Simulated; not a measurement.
## Electronic structure of ZnSe in real space

The calculation's input:

```
crystal:
  lattice:
    - [0.0, 5.7318403877, -5.7318403877]
    - [5.7318403877, 5.7318403877, 0.0]
    - [5.7318403877, 0.0, -5.7318403877]
  atoms:
    - { symbol: Zn, position: [0.5, 0.5, 0.0] }
    - { symbol: Zn, position: [0.5, 0.0, 0.0] }
    - { symbol: Zn, position: [1.0, 0.5, 0.0] }
    - { symbol: Zn, position: [1.0, 0.0, 0.0] }
    - { symbol: Zn, position: [0.5, 0.5, 0.5] }
    - { symbol: Zn, position: [0.5, 0.0, 0.5] }
    - { symbol: Zn, position: [1.0, 0.5, 0.5] }
    - { symbol: Zn, position: [1.0, 0.0, 0.5] }
    - { symbol: Se, position: [0.375, 0.375, 0.375] }
    - { symbol: Se, position: [0.375, 0.875, 0.375] }
    - { symbol: Se, position: [0.875, 0.375, 0.375] }
    - { symbol: Se, position: [0.875, 0.875, 0.375] }
    - { symbol: Se, position: [0.375, 0.375, 0.875] }
    - { symbol: Se, position: [0.375, 0.875, 0.875] }
    - { symbol: Se, position: [0.875, 0.375, 0.875] }
    - { symbol: Se, position: [0.875, 0.875, 0.875] }
basis:
  ecutwfc: 420
  xc_grid: 2
kpoints:
  mp_grid: { grid: [2, 2, 2], shift: [0.0, 0.0, 0.0] }
hamiltonian:
  xc: pbe
scf:
  occupations: { method: gaussian, width: 0.01 }
output:
  forces: true
  stress: true
  eigenvalues: true
  write_density: true
  write_potential: true
  elf: true
  volumetric_format: npy
```

Command:

```sh
dft run input.yaml --threads 2 --pin off --max-ram 5120MiB --backend cpu --events-out ev --progress --plain --runs-dir out
```

Space group F-43m.

Computed with DFT PBE, scalar-relativistic, plane waves, PAW.

Core electrons are frozen (PAW), and the valence fields are smoothed inside the atomic spheres.

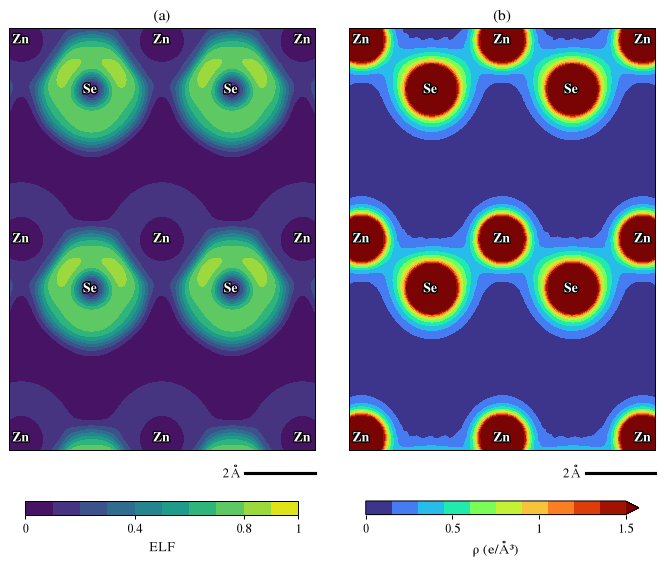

Figure 1. (a) electron localisation function; (b) valence pseudo-density on the (11̄0) plane of the calculation cell.

Question: Interpret the plot.

Answer:
- The section cuts through Zn and Se sites.
- Zn–Se (2.48 Å): ρ at the midpoint is about 0.44 e/Å³; the ELF is about 0.60 at the midpoint.
- Between the atoms the lowest density in this plane is 0.01 e/Å³.

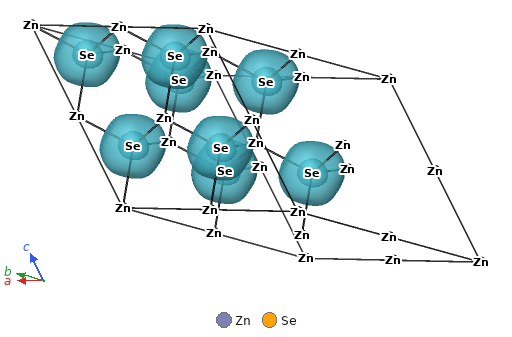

Figure 2. Isosurface of the electron localisation function at 0.65 (cyan), seen at an oblique angle. Core shells and regions of very low density are left out. Sticks mark near contacts.

Question: Where are the electrons localised?

Answer: At this value the surface marks out eight regions wrapped around Se (the valence shell of each), counted in one cell of 16 atoms. Regions shared between cells count once.

Question: Does the calculation make it a metal, or give it a gap?

Answer: It is gapped, with a Kohn–Sham gap of 1.1 eV on the k-point mesh (the band edges may lie off the mesh, which would make the gap smaller).

Timing: the PBE single point behind this (16 atoms in its input) needed 3.5 s (wall time) on 2 threads of Intel Xeon 6975P-C (Granite Rapids), with a peak memory of 0.9 GiB. The host was shared, so the time is rough. The program was a development build.
